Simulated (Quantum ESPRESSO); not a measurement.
# Holding the magnetic moment of MnPt

MnPt in the tetragonal space group P4/mmm, with a = 2.830 Å and c = 3.660 Å. The total spin moment was held at a series of values (the cell holds 2 atoms), computed with PBE in Quantum ESPRESSO (a plane-wave cutoff of 544 eV and 10 × 10 × 10 k-points). The second plot shows the slope dE/dM, which is the magnetic field needed to hold each moment. Energies count from the state without a moment.

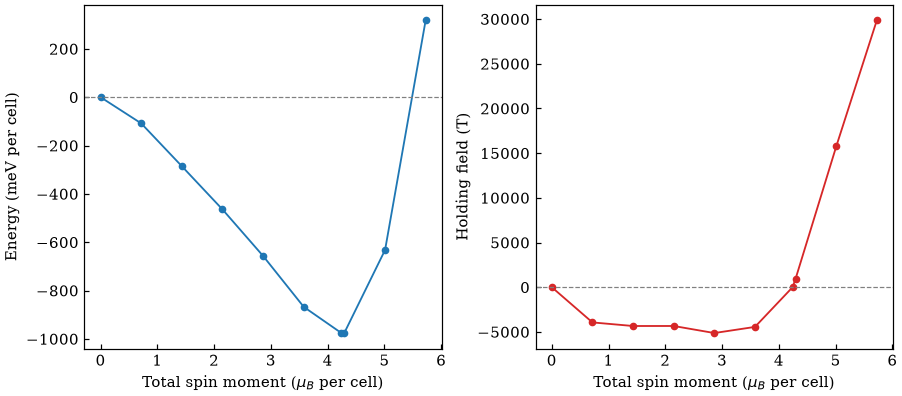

The curve falls from the start: without spin the crystal is unstable towards a moment, as by Stoner's criterion. A run with a free moment settles at 4.24 μB per cell, where the slope vanishes. The lowest point of the curve is 976 meV below the state without spin. Holding 5.73 μB would take about 30000 T, far more than any laboratory magnet gives. Only uniform moments are compared here, while the real crystal is an antiferromagnet below about 970 K (arXiv:2003.11569).

Wall times in the study that this comes from, which may hold more runs than are used here (Quantum ESPRESSO, whole script, PBE, spin-polarised, MnPt, 2 atoms, k-mesh 10×10×10, cutoff 544.2 eV): 10 runs, 43 to 94 s each, on 2 MPI ranks of Arm Neoverse V2, shared host.

[This study's Quantum ESPRESSO runs used version 7.5.]
